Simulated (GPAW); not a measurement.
# The Ru L₃ edge of NbRu

NbRu, cubic, space group Pm3̄m (No. 221), with a = 3.184 Å. Nearest to the absorbing atom are eight Nb at 2.76 Å and six Ru at 3.18 Å. The Ru L₃ edge was computed with LDA in GPAW, from dipole transitions into the empty bands. One of the 8 atoms of the repeated cell carries a core hole, and the excited electron sits in the lowest empty state. The lines are broadened by a Gaussian of 2 eV full width that widens to 3.5 eV at 25 eV.

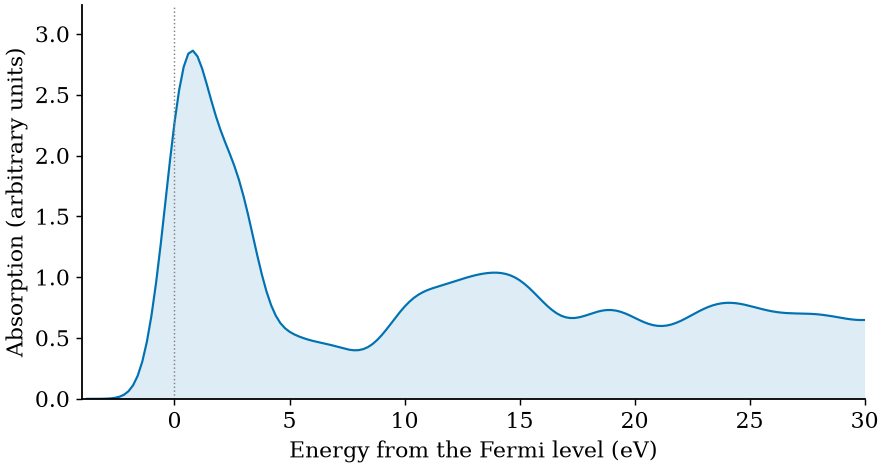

The curve peaks 0.8 eV above the Fermi level; further maxima stand at 13.9 eV, 18.9 eV and 24.1 eV. Only the L₃ part is shown: the L₂ edge isn't added. The holes repeat every 5.5 Å, close enough that they may still act on each other.

What the underlying runs cost (GPAW, LDA, NbRu, cutoff 430 eV), all on 2 MPI ranks of Arm Neoverse V2, shared host:

| run | atoms | k-mesh | spectrum's k-mesh | empty bands | core hole | wall time |
| --- | --- | --- | --- | --- | --- | --- |
| SCF | 2 | 8×8×8 | – | – | – | 6.8 s |
| core-level spectrum | 8 | 6×6×6 | 6×6×6 | 120 | XCH | 4.7 min |
